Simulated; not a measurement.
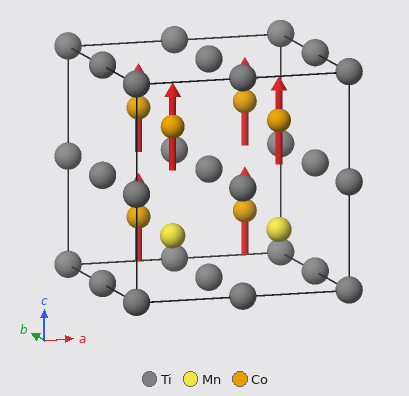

This spheres-only model is shown slightly off an axis. The box is the simulation cell; atoms on or close to its faces, edges and corners are drawn wherever they repeat. Arrows are the site magnetic moments above 0.25 μB; longer means larger, and red and blue are up and down (without spin-orbit coupling the axis itself is arbitrary).

This is the state reached for Ti₄MnCo₃. Computed with DFT PBE, scalar-relativistic, plane waves, PAW. Settings: E_cut = 420 eV, 6×6×6 k-mesh, Gaussian smearing of 0.1 eV, collinear spins.

Q: Classify the order and state the moments.

A: Ferromagnetic (within this cell). Site moments: 6 Co +0.8 μB. The net spin moment of the whole cell is 3.7 μB, including what lies between the atoms and on sites without an arrow.

It derives from a structure listed in the Materials Project, with elements exchanged, so it need not be a known form of the compound. The picture shows the end point of a geometry optimisation with the program, DFT PBE, scalar-relativistic, plane waves, PAW.

Run time: the PBE cell relaxation behind this (16 atoms in its input) needed 12 min on 2 threads of Intel Xeon Platinum 8375C (Ice Lake), with a peak memory of 2 GiB. The host was shared with other jobs. The program was a development build.
